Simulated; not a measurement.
## Cost against accuracy in the optics of MgO (Periclase)

Aim: to see which settings the spectrum of MgO (Periclase) depends on, and what each costs. The cell comes from an older database entry, whose edges can differ from later determinations, mostly by under a per cent.

Main program and level: unnamed code; DFT, PBE, plane-wave PAW, default files, scalar-relativistic, independent-particle optical response without local fields.

The database entry behind the starting cell differs from later determinations by our own check (about 0.1 % long), so it need not match the best structure at ambient conditions.

## Step 1: Set-up

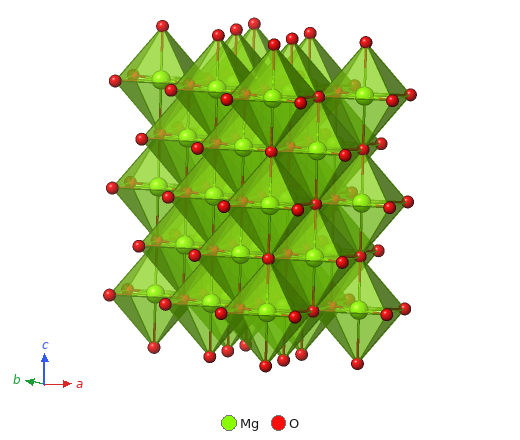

Start, viewed slightly off an axis; magnesium green, oxygen red. 1×2×2 cells are drawn. This picture shows the conventional cell, with its axes. Some periodic images of atoms are drawn too.

## Step 2: Spectrum

With the density converged, the vertical transitions are summed over the zone.

File input.yaml:

```yaml
crystal:
  lattice:
    - [0.0, 2.1085, 2.1085]
    - [2.1085, 0.0, 2.1085]
    - [2.1085, 2.1085, 0.0]
  atoms:
    - { symbol: Mg, position: [0.0, 0.0, 0.0] }
    - { symbol: O, position: [0.5, 0.5, 0.5] }
kpoints:
  mp_grid: { grid: [9, 9, 9] }
scf:
  occupations: { method: fixed }
hamiltonian:
  xc: pbe
  pseudopotentials: { kind: paw }
output:
  optics:
    e_range: [0, 22]
    de: 0.05
    sigma: 0.2
    nscf_kmesh: { grid: [14, 14, 14] }
    bands: { spectra_wanted_up_to: 22 }
```

On the command line:

```console
> dft run input.yaml --threads 4 --pin off --max-ram 8192MiB --backend cpu --events-out ev --progress --plain --runs-dir out
```

Numbers of over 12 decimals in the logs are rounded to 6 here.

The log of the run:

```text
[...]
Crystal: 2 atoms, lattice volume = 18.748 Å³
Basis set: ecut = 420 eV, 339 PW (Γ)
Bands: 12, of which v1, the nominal top of the filled ones, is band 8 counted from 1 (7 counted from 0)
[...]
Space group: Fm-3m (ITA 225), of the structure as read, at distance tolerance 2.7e-5 Å
k-points: 35 of 729
[...]
preconditioner: auto → none  [insulator: Δε(μ)=4.708 eV  Ē_g=18.502 eV  n_scr=8 (ndim 8)  ℏωp=24.3 eV  f_vac=0.000  ε∞_Penn≈2.7]
[...]
SCF 1 converged in 7 iterations: F = -2494.132838 eV  dr2 = 1.79e-12
[...]
SCF converged after 7 iterations
Free energy (F): -2494.132838 eV
[...]
Fermi energy:    8.091387 eV
[...]
(head of the table of spectra)
# eps_inf(xx yy zz) = 3.262860 3.262860 3.262860
# eps_inf_bands = all
# eps_inf_summed_bands(xx yy zz) = 3.204430 3.204430 3.204430
# eps_inf_completed(xx yy zz) = 3.262860 3.262860 3.262860
# k_sum = mesh_cells
# eps2_relative_error = 0.0009
# eps_inf_relative_error = 0.0038
# f_sum_n_eff(xx yy zz) = 7.569654 7.569654 7.569654 of n_electrons = 16.000000
# f_sum_n_eff_momentum_only(xx yy zz) = 5.991776 5.991776 5.991776
# n_bands = 21
# n_bands_set_by = photon_energy
# valid_up_to_ev = 35.186117
# evaluated_top_ev = 116.700000
# all_electron_strengths = true
# band_completion = completed
# lanczos_steps = 6
# wanted_up_to_ev = 22.000000
# change_inside_cells = 0.0005 (estimated)
```

Run time: 2.5 s. Hardware: 4 threads of Intel Xeon Platinum 8488C (Sapphire Rapids), shared host; peak memory 0.59 GiB; 8.3 s of CPU time.

Numbers from this step:

```
electronic dielectric constant ε∞, mean over x, y and z (by symmetry where fewer were run) : 3.263
absorption onset, first axis (α over 10⁴ cm⁻¹, or the direct gap if that lies higher)      : 4.709 eV
main peak of Im epsilon, first axis                                                        : 11.06 eV
least direct gap on the mesh                                                               : 4.709 eV
bands summed                                                                               : 21
spectra valid up to                                                                        : 35.19 eV
program's estimate of the k-sum error in Im epsilon                                        : 0.09 %
electrons in the f-sum                                                                     : 7.570
```

The Im ε, any direction has structure finer than the step of the table below, so its rows give means over 1 eV, whole bins alone (the curve runs from 0 to 22 eV). Peaks (eV: height): 8.8: 3.60, 11.1: 5.83, 15.2: 3.93.

Im ε, any direction against photon energy; means over each step:

```
photon energy (eV)  Im ε, any direction
                 3                    0
                 4               9.3e-4
                 5                0.440
                 6                0.951
                 7                 1.26
                 8                 1.96
                 9                 3.35
                10                 2.88
                11                 5.02
                12                 3.38
                13                 2.58
                14                 2.41
                15                 3.36
                16                 2.74
                17                 2.37
                18                 2.28
                19                0.950
                20                0.638
                21                0.811
```

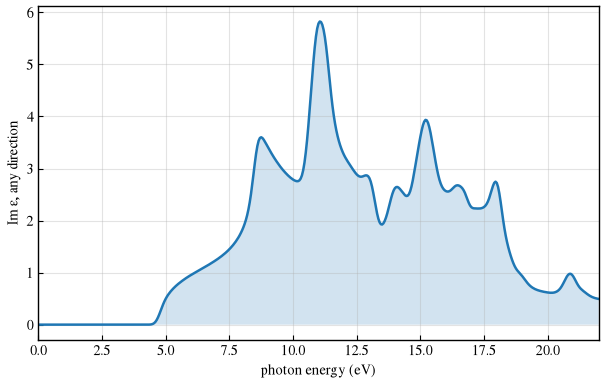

Im ε, any direction, plotted against photon energy.

## Step 3: Sum at the mesh points, 14×14×14

Without k·p interpolation the sum runs over the mesh points alone, as most programs do it; it is cheaper and noisier.

Edit input.yaml of step 2 so:

```diff
@@ -21,2 +21,3 @@
     nscf_kmesh: { grid: [14, 14, 14] }
+    kdotp_interpolation: "off"
     bands: { spectra_wanted_up_to: 22 }
```

The log of the run:

```text
[...]
Crystal: 2 atoms, lattice volume = 18.748 Å³
Basis set: ecut = 420 eV, 339 PW (Γ)
Bands: 12, of which v1, the nominal top of the filled ones, is band 8 counted from 1 (7 counted from 0)
[...]
k-points: 35 of 729
[...]
SCF 1 converged in 7 iterations: F = -2494.132838 eV  dr2 = 1.79e-12
[...]
SCF converged after 7 iterations
Free energy (F): -2494.132838 eV
[...]
Fermi energy:    8.091387 eV
[...]
(head of the table of spectra)
# eps_inf(xx yy zz) = 3.262743 3.262743 3.262743
# eps_inf_bands = all
# eps_inf_summed_bands(xx yy zz) = 3.204313 3.204313 3.204313
# eps_inf_completed(xx yy zz) = 3.262743 3.262743 3.262743
# k_sum = mesh_points (output.optics.kdotp_interpolation: off)
# eps_inf_relative_error = 0.0045
# f_sum_n_eff(xx yy zz) = 7.567580 7.567580 7.567580 of n_electrons = 16.000000
# f_sum_n_eff_momentum_only(xx yy zz) = 5.991526 5.991526 5.991526
# n_bands = 21
# n_bands_set_by = photon_energy
# valid_up_to_ev = 35.829287
# evaluated_top_ev = 116.300000
# all_electron_strengths = true
# band_completion = completed
# lanczos_steps = 6
# wanted_up_to_ev = 22.000000
```

Wall time 1.8 s (4 threads); peak memory 0.36 GiB.

Read-outs, printed or worked out from the files:

```
spectra valid up to    : 35.83 eV
electrons in the f-sum : 7.568
```

The sum runs over mesh points 0.18 Å⁻¹ apart with no interpolation, so peaks are partly noise of the mesh and static values carry its error.

The Im ε has structure finer than the step of the table below, so its rows give means over 1 eV, whole bins alone (the curve runs from 0 to 22 eV). Peaks (eV: height): base run 8.8: 3.60, 11.1: 5.83, 15.2: 3.93; sum at the mesh points, 14×14×14 6.0: 1.43, 6.8: 1.70, 8.9: 4.18, 10.2: 3.69, 11.0: 6.74, 15.1: 3.86, 17.9: 3.03.

The runs together. The Im ε by photon energy; means over each step:

```
photon energy (eV)  base run  sum at the mesh points, 14×14×14
                 3         0                                 0
                 4    9.3e-4                           0.00299
                 5     0.440                             0.429
                 6     0.951                             0.884
                 7      1.26                              1.30
                 8      1.96                              2.05
                 9      3.35                              3.32
                10      2.88                              2.93
                11      5.02                              5.01
                12      3.38                              3.39
                13      2.58                              2.49
                14      2.41                              2.43
                15      3.36                              3.35
                16      2.74                              2.75
                17      2.37                              2.38
                18      2.28                              2.25
                19     0.950                             0.982
                20     0.638                             0.627
                21     0.811                             0.785
```

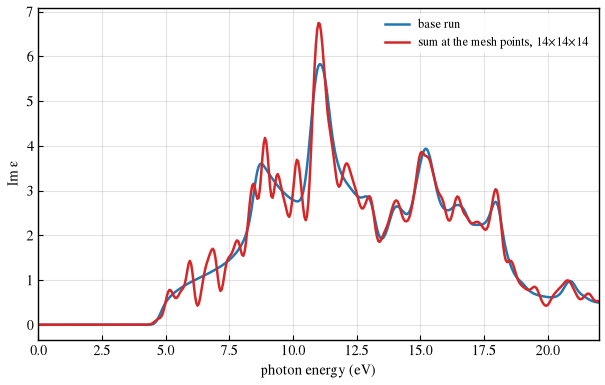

Im ε, plotted against photon energy.

ε∞ stays at 3.26 and the least direct gap stays at 4.71 eV, in 69 % of the base run's time.

## Step 4: Norm-conserving files

The geometry of step 2 again, with the potentials and the cutoff changed.

Another family of potentials for the same physics.

This step: DFT, PBE, plane waves, norm-conserving files, scalar-relativistic, independent-particle optical response without local fields.

Edit input.yaml of step 3 so:

```diff
@@ -14,3 +14,3 @@
   xc: pbe
-  pseudopotentials: { kind: paw }
+  pseudopotentials: { kind: nc }
 output:
@@ -21,3 +21,2 @@
     nscf_kmesh: { grid: [14, 14, 14] }
-    kdotp_interpolation: "off"
     bands: { spectra_wanted_up_to: 22 }
```

The cutoff isn't typed and follows the default for these files.

The log of the run:

```text
[...]
Crystal: 2 atoms, lattice volume = 18.748 Å³
Basis set: ecut = 1240 eV, 1837 PW (Γ)
Bands: 12, of which v1, the nominal top of the filled ones, is band 8 counted from 1 (7 counted from 0)
[...]
k-points: 35 of 729
[...]
SCF 1 converged in 7 iterations: F = -2083.387662 eV  dr2 = 1.58e-9
[...]
SCF converged after 7 iterations
Free energy (F): -2083.387662 eV
[...]
Fermi energy:    8.002813 eV
[...]
(head of the table of spectra)
# eps_inf(xx yy zz) = 3.262329 3.262329 3.262329
# eps_inf_bands = all
# eps_inf_summed_bands(xx yy zz) = 3.200757 3.200757 3.200757
# eps_inf_completed(xx yy zz) = 3.262329 3.262329 3.262329
# k_sum = mesh_cells
# eps2_relative_error = 0.0010
# eps_inf_relative_error = 0.0038
# f_sum_n_eff(xx yy zz) = 7.586505 7.586505 7.586505 of n_electrons = 16.000000
# f_sum_n_eff_momentum_only(xx yy zz) = 8.683462 8.683462 8.683462
# n_bands = 21
# n_bands_set_by = photon_energy
# valid_up_to_ev = 35.240283
# evaluated_top_ev = 116.750000
# band_completion = completed
# lanczos_steps = 11
# wanted_up_to_ev = 22.000000
# change_inside_cells = 0.0005 (estimated)
```

The job ended after 4.1 s (4 threads; peak memory 0.69 GiB).

This step gave:

| Item | Value |
| --- | --- |
| electronic dielectric constant ε∞, mean over x, y and z (by symmetry where fewer were run) | 3.262 |
| absorption onset, first axis (α over 10⁴ cm⁻¹, or the direct gap if that lies higher) | 4.714 eV |
| least direct gap on the mesh | 4.714 eV |
| spectra valid up to | 35.24 eV |
| program's estimate of the k-sum error in Im epsilon | 0.1 % |
| electrons in the f-sum | 7.587 |

The Im ε has structure finer than the step of the table below, so its rows give means over 2 eV, whole bins alone (the curve runs from 0 to 22 eV). Peaks (eV: height): base run 8.8: 3.60, 11.1: 5.83, 15.2: 3.93; norm-conserving files 8.8: 3.59, 11.1: 5.82, 15.2: 3.93.

The runs together. Table of Im ε by photon energy; means over each step:

```
photon energy (eV)  base run  norm-conserving files
                 2         0                      0
                 4    0.0555                 0.0541
                 6     0.933                  0.930
                 8      2.18                   2.18
                10      3.41                   3.41
                12      3.75                   3.73
                14      2.52                   2.52
                16      2.94                   2.94
                18      1.98                   1.97
                20     0.737                  0.734
```

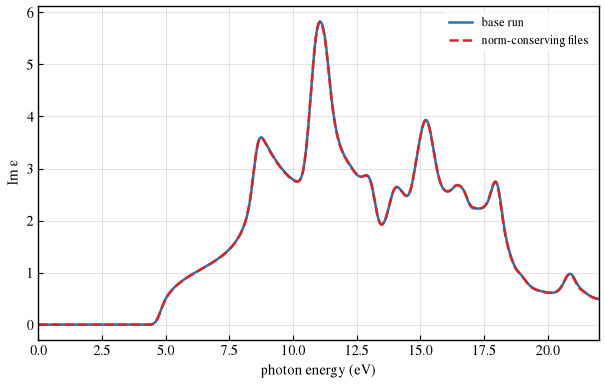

Im ε, plotted against photon energy.

ε∞ stays at 3.26, the least direct gap stays at 4.71 eV, the onset stays at 4.71 eV and the main peak stays at 11.1 eV, at 1.6 times the base run's time.

## Step 5: The ladder

Times are for 4 threads of Intel Xeon Platinum 8488C (Sapphire Rapids), shared host. The runs compared:

```
no.                                                 run  least direct gap on the mesh (eV)  electronic dielectric constant ε∞, mean over x, y and z (by symmetry where fewer were run)   time  memory (GiB)
  1                                            spectrum                              4.709                                                                                       3.263  2.5 s          0.59
  2  sum at the mesh points, 14×14×14 (k not converged)                              4.709                                                                                       3.263  1.8 s          0.36
  3                               norm-conserving files                              4.714                                                                                       3.262  4.1 s          0.69
```

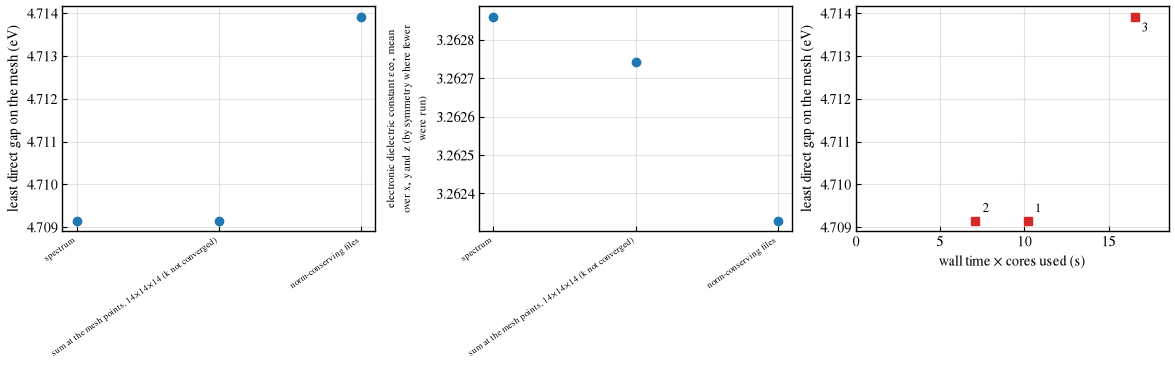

The series as plots; the last panel sets the first result against cost, with the runs numbered as in the table.

## Step 6: Outcome

```json
{
 "electronic dielectric constant ε∞, mean over x, y and z (by symmetry where fewer were run) (independent particles)": "3.26",
 "absorption onset, first axis (α over 10⁴ cm⁻¹, or the direct gap if that lies higher)": "4.71 eV",
 "main peak of Im epsilon, first axis": "11.1 eV"
}
```

In words: ε∞ changes by under 1 % in “norm-conserving files” and “sum at the mesh points, 14×14×14”. Lines 0.2 eV wide carry a tail of absorption under the direct gap, past the threshold already at 4.64 eV. Excitons and phonon-assisted transitions are missing, and so are local fields; PBE gaps are as a rule too small, which pulls the onset down and ε∞ up. In the base run ε includes the program's bounded estimate of what the bands above those summed add.

[Logs are printed without paths, hosts, clocks, repeated set-up lines and the standing remarks that a program may print on its own settings, such as how far it seeks lower states.]

[Hosts, paths, dates, database ids (printed as entryN), source tags and the programs' standing remarks are cut or masked in the printed files.]
